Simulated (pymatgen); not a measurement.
# X-ray and neutron powder patterns of NiS₂

NiS₂, hexagonal, space group P6₃/mmc (No. 194); a = 3.516 Å and c = 9.985 Å (computed by DFT). The two patterns below are simulations from the same structure, for Co Kα radiation (1.7903 Å) and neutrons of 1.909 Å (without magnetic scattering). The axis d doesn’t depend on the wavelength, so lines of the same planes stand at the same place.

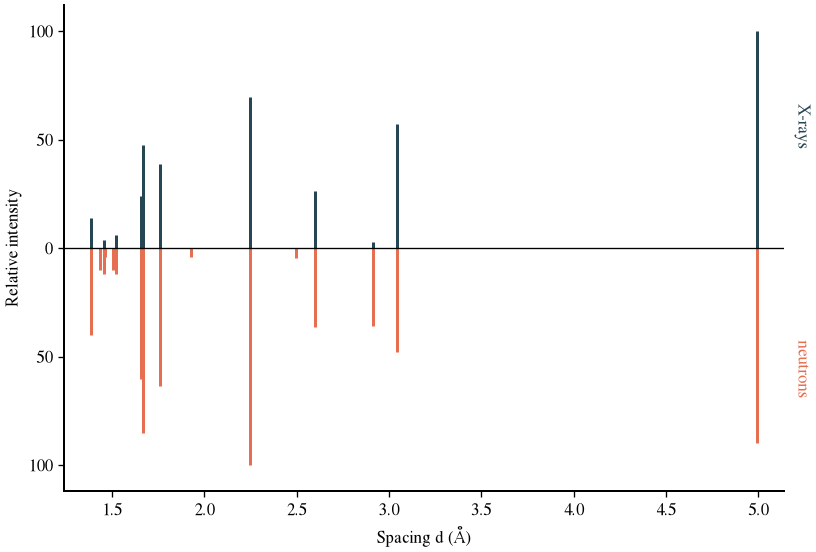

In the range that both cover, (002) (d = 4.992 Å) is the strongest line with X-rays and (103) (d = 2.247 Å) with neutrons. (105) goes from 47 % with X-rays to 85 % with neutrons. X-rays scatter from electrons, so Ni with 28 of them outweighs S with 16, and the atoms' scattering falls off towards small d. Neutrons scatter from nuclei, without such a fall-off, and with scattering lengths that have nothing to do with the number of electrons: 10.3 fm for Ni and 2.8 fm for S. The X-ray pattern was computed with the atoms at rest, the neutron pattern with B factors of 1.0 to 1.3 Å². Both patterns are scaled to their strongest line in the range shown; lines under about 1 % are missing. The run says nothing on whether this crystal structure is the stable one.

Measured cost of the runs behind these results (pymatgen, NiS2), all on 1 thread of Arm Neoverse N1, shared host:

| run | wall time |
| --- | --- |
| X-ray powder pattern | 1.9 s |
| neutron powder pattern | 1.9 s |
